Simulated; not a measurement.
# A sum rule for Li₂O

Li₂O in the cubic space group Fm3̄m, a = 4.610 Å. The run used LDA, from independent transitions between the bands, on a mesh of 12 × 12 × 12 k-points with the bands interpolated in between, with Gaussian lines of 0.17 eV full width.

By the Kramers–Kronig relation, ε₂ at all energies fixes ε₁ at zero, which with the ions held still is ε∞.

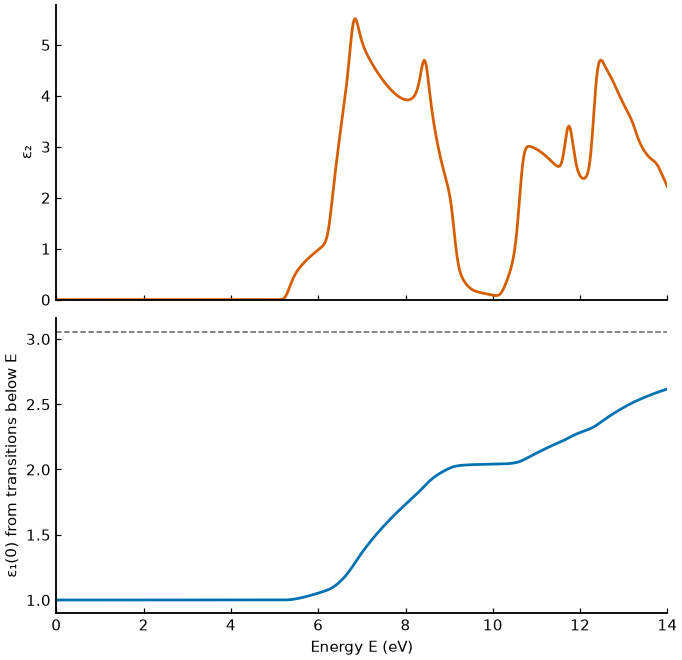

The lower curve adds up the transitions by ε₁(0) = 1 + (2/π) ∫ ε₂(E)/E dE, from zero to the energy on the axis. The dashed line marks where the run's own curve of ε₁ starts, 3.06. Half of what exceeds 1 is reached at 9.2 eV; transitions above 12 eV add 0.77. The integral ends at 2.62; the missing 0.44 belongs to transitions beyond the plot. Weighted with E instead of 1/E, the same integral counts electrons: up to 14 eV it comes to 2.6 electrons for each Li₂O.

Local fields, left out here, as a rule lower ε∞. The attraction between electron and hole is left out; with a gap this wide it binds excitons that shape the first part of a measured spectrum. LDA as a rule gives too small a gap, and with it too large a dielectric constant.

Values given without a source come from calculations.

Measured cost: 3.7 s on 4 threads of Arm Neoverse V1, shared host (SCF, optical response and bands, LDA, Li2O, 3 atoms, k-mesh 8×8×8, cutoff 420 eV, dense mesh 12×12×12).
